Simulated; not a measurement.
# Simulated emission lines of 1H-MoS₂ monolayer compressed by 1 %

1H-MoS₂ monolayer compressed by 1 %; a = 3.137 Å in the plane. Calculated with the PBEsol functional (a plane-wave cutoff of 420 eV and 12 × 12 × 1 k-points). Each emission line was made from the density of states around the emitting atom, broadened by 0.8 eV (Gaussian, full width), by the core hole's lifetime and by 0.05 eV more for each eV of depth, for the lifetime of the hole that is left in the band, without transition matrix elements; energies count from the valence-band top, not from the core level.

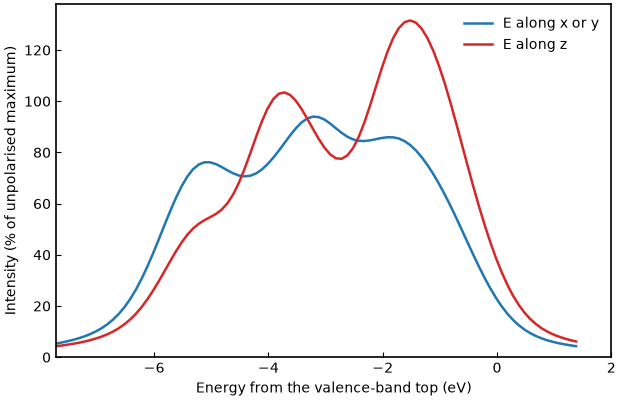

Peaks of over 60 % of a curve's maximum lie at −5.1, −3.2 and −1.9 eV with E along x or y; −3.7 and −1.5 eV with E along z. The S K-beta line shows p states of S, and light polarised along an axis picks the p orbitals that point along it. The difference between the curves is the anisotropy of these orbitals in the crystal.

The run (SCF, states at listed k-points and DOS, PBEsol, MoS2, 3 atoms, k-mesh 12×12×1, cutoff 420 eV) took 18 s on 4 threads of Intel Xeon at 2.50GHz (Skylake/Cascade Lake), shared host.
